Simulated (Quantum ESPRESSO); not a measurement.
# How the atoms of NbN vibrate

NbN, hexagonal, space group P6₃/mmc (No. 194); a = 2.984 Å and c = 5.570 Å. Drawn are three of the zone-centre modes. The arrows give direction and relative size of each atom's displacement. Modes computed with PBE in Quantum ESPRESSO by linear response (a plane-wave cutoff of 1143 eV and 15 × 15 × 8 k-points), at the computed lattice constants.

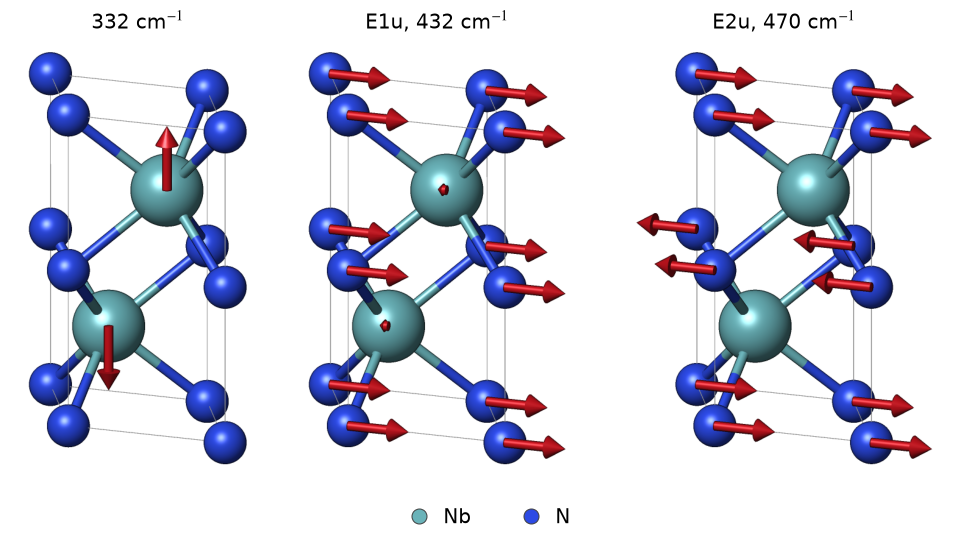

The mode at 332 cm⁻¹: the N atoms stay at rest and the Nb atoms move. The E1u mode at 432 cm⁻¹ is twofold, so the motion can also point elsewhere; in it N has 87 % of the kinetic energy. The E2u mode at 470 cm⁻¹ is twofold, so the motion can also point elsewhere; in it the Nb atoms stay at rest and the N atoms move.

Measured cost of this study's runs, whether or not they are used above (PBE, NbN, 4 atoms, k-mesh 15×15×8, cutoff 84 Ry), all on 8 MPI ranks of Arm Neoverse V2, shared host:

| program | run | wall time |
| --- | --- | --- |
| Quantum ESPRESSO's pw.x | SCF | 29 s |
| Quantum ESPRESSO's ph.x | phonons by linear response | 13 min |

Each time is that of one step. Some steps read the files of earlier runs, which need not all be listed here.

[This study's Quantum ESPRESSO runs used version 7.5.]
